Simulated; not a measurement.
# Si2+ (quartet): wB97M-V, B2PLYP over vertical spin and charge gaps, def2-QZVPP

Aim: run Si2+ (quartet) with these functionals over vertical spin and charge gaps, and hold them against the top wave-function level at the same points.

Method: def2-QZVPP, all electrons in the functionals, frozen cores in the correlation of double hybrids and RPA; program: unnamed code, Gaussian basis.

Plan: wB97M-V, B2PLYP, at charge 1, quartet; charge 0, triplet; charge 0, quintet; charge 1, doublet; charge 1, sextet.

**1. The system**

The geometry is a PBE0/def2-TZVP stationary point (not a proven minimum).

2 atoms, charge 1, spin multiplicity 4.

Atoms are counted from 1 here; the program's logs count them from 0.

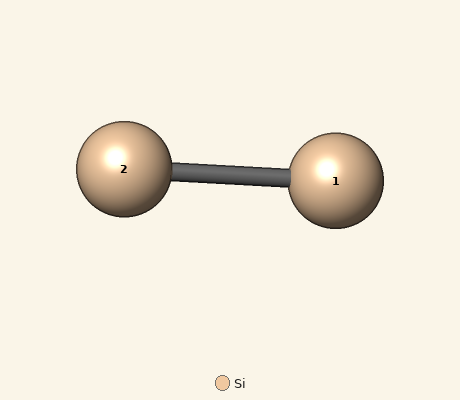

The structure; silicon light orange; atoms are numbered from 1 in the order of the file.

No dispersion term is added; wB97M-V holds VV10 nonlocal correlation.

The geometry shown and the zero of energy belong to the point charge 1, quartet. The yardstick, UCCSD(T), and other wave-function levels (R restricted, U unrestricted, valence and pair active spaces) come from earlier runs.

**2. wB97M-V, charge 1, quartet**

in.yaml reads:

```yaml
crystal:
  periodic: [false, false, false]
  atoms:
    - {symbol: Si, position_ang: [0.000000, 0.000000, 0.000000]}
    - {symbol: Si, position_ang: [0.000000, 0.000000, 2.272600]}
basis:
  gaussian: {orbitals: "def2-QZVPP.json"}
total_charge: 1
magnetization: {spin_polarized: true, initial_magnetization: 3}
hamiltonian: {xc: {name: wB97M-V}}
output: {orbitals: {seedname: orbitals}}
```

Run with:

```bash
$ dft run in.yaml --threads 1 --pin off --events-out ev --progress --plain --max-ram 2393MiB
```

What it wrote:

```text
Functional definition: wB97M-V
  name "wB97M-V"
  cite "Mardirossian & Head-Gordon, J. Chem. Phys. 144, 214110 (2016) doi:10.1063/1.4952647"
  cite "Becke, J. Chem. Phys. 107, 8554 (1997) doi:10.1063/1.475007"
  cite "Vydrov & Van Voorhis, J. Chem. Phys. 133, 244103 (2010) doi:10.1063/1.3521275"
  # Of w^i u^j: cxij and so on, Table III.
  parameter omega = 0.3/bohr
  parameter cx = 0.15
  parameter cx01 = 1.007
  parameter cx10 = 0.259
  parameter css00 = 0.443
  parameter css04 = -1.437
  parameter css10 = -4.535
  parameter css20 = -3.390
  parameter css43 = 4.278
  parameter cos00 = 1.000
  parameter cos10 = 1.358
  parameter cos20 = 2.924
  parameter cos21 = -8.812
  parameter cos60 = -1.390
  parameter cos61 = 9.142
  parameter b = 6.0
  parameter c = 0.01
  gx(w, u) = 1 - cx + cx01*u + cx10*w
  gss(w, u) = css00 + css04*u^4 + css10*w + css20*w^2 + css43*w^4*u^3
  gos(w, u) = cos00 + cos10*w + (cos20 + cos21*u)*w^2 + (cos60 + cos61*u)*w^6
  exchange = spin_sum(e_x_unif_sr(omega)*gx(b97_w, b97_u_x)) + cx*exact_x_sr(omega) + exact_x_lr(omega)
  correlation = spin_sum(e_c_pw_mod_same_spin*gss(b97_w, b97_u_same))
      + integral(e_c_pw_mod_opposite_spin*gos(b97_w_opposite, b97_u_opposite)) + vv10(b, c)
706 factors; their error is unknown
132 factors; integrals over basis functions are off by at most 1.1e-4 eV
mean field evaluation 1: about -15742.9155 eV, gradient 9.4e0 eV
mean field evaluation 2: about -15743.3266 eV, gradient 4.8e0 eV
mean field evaluation 4: about -15743.3959 eV, gradient 1.7e-1 eV
mean field evaluation 8: about -15743.4042 eV, gradient 1.9e-2 eV
mean field evaluation 16: about -15743.4042 eV, gradient 1.4e-5 eV
mean field -15743.40422660 eV, -578.5594340649 hartree, gradient 1.4e-5 eV, S^2 3.752422; 0 other end points of the search recorded, 0 dependent functions left out
reference -15743.40426750 eV, -578.5594355678 hartree; 15, 12 occupied and 125, 128 virtual orbitals, 706 factors
Total energy: -15743.40426750 eV, -578.5594355678 hartree
```

Wall time 19 s (1 thread of Arm Neoverse N1, shared host); peak memory 0.34 GiB.

From the report: ⟨S²⟩ of the determinant 3.752 (pure quartet: 3.75).

**3. wB97M-V, charge 0, triplet**

Edit in.yaml of step 2 so:

```diff
@@ -7,4 +7,3 @@
   gaussian: {orbitals: "def2-QZVPP.json"}
-total_charge: 1
-magnetization: {spin_polarized: true, initial_magnetization: 3}
+magnetization: {spin_polarized: true, initial_magnetization: 2}
 hamiltonian: {xc: {name: wB97M-V}}
```

Launched as before.

What it wrote:

```text
Functional definition: wB97M-V
  name "wB97M-V"
  cite "Mardirossian & Head-Gordon, J. Chem. Phys. 144, 214110 (2016) doi:10.1063/1.4952647"
  cite "Becke, J. Chem. Phys. 107, 8554 (1997) doi:10.1063/1.475007"
  cite "Vydrov & Van Voorhis, J. Chem. Phys. 133, 244103 (2010) doi:10.1063/1.3521275"
  # Of w^i u^j: cxij and so on, Table III.
  parameter omega = 0.3/bohr
  parameter cx = 0.15
  parameter cx01 = 1.007
  parameter cx10 = 0.259
  parameter css00 = 0.443
  parameter css04 = -1.437
  parameter css10 = -4.535
  parameter css20 = -3.390
  parameter css43 = 4.278
  parameter cos00 = 1.000
  parameter cos10 = 1.358
  parameter cos20 = 2.924
  parameter cos21 = -8.812
  parameter cos60 = -1.390
  parameter cos61 = 9.142
  parameter b = 6.0
  parameter c = 0.01
  gx(w, u) = 1 - cx + cx01*u + cx10*w
  gss(w, u) = css00 + css04*u^4 + css10*w + css20*w^2 + css43*w^4*u^3
  gos(w, u) = cos00 + cos10*w + (cos20 + cos21*u)*w^2 + (cos60 + cos61*u)*w^6
  exchange = spin_sum(e_x_unif_sr(omega)*gx(b97_w, b97_u_x)) + cx*exact_x_sr(omega) + exact_x_lr(omega)
  correlation = spin_sum(e_c_pw_mod_same_spin*gss(b97_w, b97_u_same))
      + integral(e_c_pw_mod_opposite_spin*gos(b97_w_opposite, b97_u_opposite)) + vv10(b, c)
706 factors; their error is unknown
132 factors; integrals over basis functions are off by at most 1.1e-4 eV
mean field evaluation 1: about -15750.5509 eV, gradient 5.9e0 eV
mean field evaluation 2: about -15750.7619 eV, gradient 3.1e0 eV
mean field evaluation 4: about -15750.8057 eV, gradient 1.3e-1 eV
mean field evaluation 8: about -15750.8139 eV, gradient 1.5e-2 eV
mean field evaluation 16: about -15750.8503 eV, gradient 4.5e-1 eV
mean field evaluation 32: about -15750.9726 eV, gradient 2.5e0 eV
mean field -15751.22773483 eV, -578.8469426895 hartree, gradient 4.0e-6 eV, S^2 2.003292; 2 other end points of the search recorded, 0 dependent functions left out
reference -15751.22776860 eV, -578.8469439304 hartree; 15, 13 occupied and 125, 127 virtual orbitals, 706 factors
Total energy: -15751.22776860 eV, -578.8469439304 hartree
```

It took 76 s on 1 thread of Arm Neoverse N1, shared host; peak memory 0.46 GiB.

From the report: ⟨S²⟩ of the determinant 2.003 (pure triplet: 2.00).

From charge 1, quartet: -754.9 kJ/mol.

**4. wB97M-V, charge 0, quintet**

Edit in.yaml of step 3 so:

```diff
@@ -7,3 +7,3 @@
   gaussian: {orbitals: "def2-QZVPP.json"}
-magnetization: {spin_polarized: true, initial_magnetization: 2}
+magnetization: {spin_polarized: true, initial_magnetization: 4}
 hamiltonian: {xc: {name: wB97M-V}}
```

Launched as before.

What it wrote:

```text
Functional definition: wB97M-V
  name "wB97M-V"
  cite "Mardirossian & Head-Gordon, J. Chem. Phys. 144, 214110 (2016) doi:10.1063/1.4952647"
  cite "Becke, J. Chem. Phys. 107, 8554 (1997) doi:10.1063/1.475007"
  cite "Vydrov & Van Voorhis, J. Chem. Phys. 133, 244103 (2010) doi:10.1063/1.3521275"
  # Of w^i u^j: cxij and so on, Table III.
  parameter omega = 0.3/bohr
  parameter cx = 0.15
  parameter cx01 = 1.007
  parameter cx10 = 0.259
  parameter css00 = 0.443
  parameter css04 = -1.437
  parameter css10 = -4.535
  parameter css20 = -3.390
  parameter css43 = 4.278
  parameter cos00 = 1.000
  parameter cos10 = 1.358
  parameter cos20 = 2.924
  parameter cos21 = -8.812
  parameter cos60 = -1.390
  parameter cos61 = 9.142
  parameter b = 6.0
  parameter c = 0.01
  gx(w, u) = 1 - cx + cx01*u + cx10*w
  gss(w, u) = css00 + css04*u^4 + css10*w + css20*w^2 + css43*w^4*u^3
  gos(w, u) = cos00 + cos10*w + (cos20 + cos21*u)*w^2 + (cos60 + cos61*u)*w^6
  exchange = spin_sum(e_x_unif_sr(omega)*gx(b97_w, b97_u_x)) + cx*exact_x_sr(omega) + exact_x_lr(omega)
  correlation = spin_sum(e_c_pw_mod_same_spin*gss(b97_w, b97_u_same))
      + integral(e_c_pw_mod_opposite_spin*gos(b97_w_opposite, b97_u_opposite)) + vv10(b, c)
706 factors; their error is unknown
132 factors; integrals over basis functions are off by at most 1.1e-4 eV
mean field evaluation 1: about -15749.3256 eV, gradient 4.3e0 eV
mean field evaluation 2: about -15749.4780 eV, gradient 1.5e0 eV
mean field evaluation 4: about -15749.4974 eV, gradient 1.0e-1 eV
mean field evaluation 8: about -15749.5056 eV, gradient 9.6e-3 eV
mean field evaluation 16: about -15749.5056 eV, gradient 2.0e-5 eV
mean field -15749.50561583 eV, -578.7836559834 hartree, gradient 2.0e-5 eV, S^2 6.002482; 0 other end points of the search recorded, 0 dependent functions left out
reference -15749.50564848 eV, -578.7836571833 hartree; 16, 12 occupied and 124, 128 virtual orbitals, 706 factors
Total energy: -15749.50564848 eV, -578.7836571833 hartree
```

Wall time 21 s (1 thread of Arm Neoverse N1, shared host); peak memory 0.34 GiB.

From the report: ⟨S²⟩ of the determinant 6.002 (pure quintet: 6.00).

From charge 1, quartet: -588.7 kJ/mol.

**5. wB97M-V, charge 1, doublet**

Edit in.yaml of step 4 so:

```diff
@@ -7,3 +7,4 @@
   gaussian: {orbitals: "def2-QZVPP.json"}
-magnetization: {spin_polarized: true, initial_magnetization: 4}
+total_charge: 1
+magnetization: {spin_polarized: true, initial_magnetization: 1}
 hamiltonian: {xc: {name: wB97M-V}}
```

Same command.

What it wrote:

```text
Functional definition: wB97M-V
  name "wB97M-V"
  cite "Mardirossian & Head-Gordon, J. Chem. Phys. 144, 214110 (2016) doi:10.1063/1.4952647"
  cite "Becke, J. Chem. Phys. 107, 8554 (1997) doi:10.1063/1.475007"
  cite "Vydrov & Van Voorhis, J. Chem. Phys. 133, 244103 (2010) doi:10.1063/1.3521275"
  # Of w^i u^j: cxij and so on, Table III.
  parameter omega = 0.3/bohr
  parameter cx = 0.15
  parameter cx01 = 1.007
  parameter cx10 = 0.259
  parameter css00 = 0.443
  parameter css04 = -1.437
  parameter css10 = -4.535
  parameter css20 = -3.390
  parameter css43 = 4.278
  parameter cos00 = 1.000
  parameter cos10 = 1.358
  parameter cos20 = 2.924
  parameter cos21 = -8.812
  parameter cos60 = -1.390
  parameter cos61 = 9.142
  parameter b = 6.0
  parameter c = 0.01
  gx(w, u) = 1 - cx + cx01*u + cx10*w
  gss(w, u) = css00 + css04*u^4 + css10*w + css20*w^2 + css43*w^4*u^3
  gos(w, u) = cos00 + cos10*w + (cos20 + cos21*u)*w^2 + (cos60 + cos61*u)*w^6
  exchange = spin_sum(e_x_unif_sr(omega)*gx(b97_w, b97_u_x)) + cx*exact_x_sr(omega) + exact_x_lr(omega)
  correlation = spin_sum(e_c_pw_mod_same_spin*gss(b97_w, b97_u_same))
      + integral(e_c_pw_mod_opposite_spin*gos(b97_w_opposite, b97_u_opposite)) + vv10(b, c)
706 factors; their error is unknown
132 factors; integrals over basis functions are off by at most 1.1e-4 eV
mean field evaluation 1: about -15741.1299 eV, gradient 1.2e1 eV
mean field evaluation 2: about -15741.7127 eV, gradient 7.6e0 eV
mean field evaluation 4: about -15741.8900 eV, gradient 1.3e-1 eV
mean field evaluation 8: about -15741.8979 eV, gradient 1.8e-2 eV
mean field evaluation 16: about -15741.8979 eV, gradient 1.8e-5 eV
mean field evaluation 32: about -15742.9981 eV, gradient 2.8e-5 eV
mean field evaluation 64: about -15741.7965 eV, gradient 6.2e-1 eV
mean field evaluation 96: about -15742.2078 eV, gradient 5.2e0 eV
mean field -15742.99810838 eV, -578.5445094956 hartree, gradient 8.5e-6 eV, S^2 1.590614; 13 other end points of the search recorded, 0 dependent functions left out
reference -15742.99814949 eV, -578.5445110063 hartree; 14, 13 occupied and 126, 127 virtual orbitals, 706 factors
Total energy: -15742.99814949 eV, -578.5445110063 hartree
```

Wall time 2.7 min (1 thread of Arm Neoverse N1, shared host); peak memory 0.45 GiB.

From the report: ⟨S²⟩ of the determinant 1.591 (pure doublet: 0.75). The determinant is far from a pure spin state, so its energy mixes those of several spin states (harmless only where they are near-degenerate, as at dissociation).

From charge 1, quartet: +39.2 kJ/mol.

**6. wB97M-V, charge 1, sextet**

Edit in.yaml of step 5 so:

```diff
@@ -8,3 +8,3 @@
 total_charge: 1
-magnetization: {spin_polarized: true, initial_magnetization: 1}
+magnetization: {spin_polarized: true, initial_magnetization: 5}
 hamiltonian: {xc: {name: wB97M-V}}
```

Launched as before.

What it wrote:

```text
Functional definition: wB97M-V
  name "wB97M-V"
  cite "Mardirossian & Head-Gordon, J. Chem. Phys. 144, 214110 (2016) doi:10.1063/1.4952647"
  cite "Becke, J. Chem. Phys. 107, 8554 (1997) doi:10.1063/1.475007"
  cite "Vydrov & Van Voorhis, J. Chem. Phys. 133, 244103 (2010) doi:10.1063/1.3521275"
  # Of w^i u^j: cxij and so on, Table III.
  parameter omega = 0.3/bohr
  parameter cx = 0.15
  parameter cx01 = 1.007
  parameter cx10 = 0.259
  parameter css00 = 0.443
  parameter css04 = -1.437
  parameter css10 = -4.535
  parameter css20 = -3.390
  parameter css43 = 4.278
  parameter cos00 = 1.000
  parameter cos10 = 1.358
  parameter cos20 = 2.924
  parameter cos21 = -8.812
  parameter cos60 = -1.390
  parameter cos61 = 9.142
  parameter b = 6.0
  parameter c = 0.01
  gx(w, u) = 1 - cx + cx01*u + cx10*w
  gss(w, u) = css00 + css04*u^4 + css10*w + css20*w^2 + css43*w^4*u^3
  gos(w, u) = cos00 + cos10*w + (cos20 + cos21*u)*w^2 + (cos60 + cos61*u)*w^6
  exchange = spin_sum(e_x_unif_sr(omega)*gx(b97_w, b97_u_x)) + cx*exact_x_sr(omega) + exact_x_lr(omega)
  correlation = spin_sum(e_c_pw_mod_same_spin*gss(b97_w, b97_u_same))
      + integral(e_c_pw_mod_opposite_spin*gos(b97_w_opposite, b97_u_opposite)) + vv10(b, c)
706 factors; their error is unknown
132 factors; integrals over basis functions are off by at most 1.1e-4 eV
mean field evaluation 1: about -15737.7438 eV, gradient 1.1e1 eV
mean field evaluation 2: about -15738.2469 eV, gradient 4.8e0 eV
mean field evaluation 4: about -15738.3119 eV, gradient 1.6e-1 eV
mean field evaluation 8: about -15738.3196 eV, gradient 1.2e-2 eV
mean field evaluation 16: about -15738.3196 eV, gradient 6.7e-5 eV
mean field -15738.31958217 eV, -578.3725768287 hartree, gradient 6.7e-5 eV, S^2 8.750386; 0 other end points of the search recorded, 0 dependent functions left out
reference -15738.31962150 eV, -578.3725782739 hartree; 16, 11 occupied and 124, 129 virtual orbitals, 706 factors
Total energy: -15738.31962150 eV, -578.3725782739 hartree
```

Run time: 20 s. Hardware: 1 thread of Arm Neoverse N1, shared host; peak memory 0.34 GiB.

From the report: ⟨S²⟩ of the determinant 8.750 (pure sextet: 8.75).

From charge 1, quartet: +490.6 kJ/mol.

(Continued in part 2 of 2.)
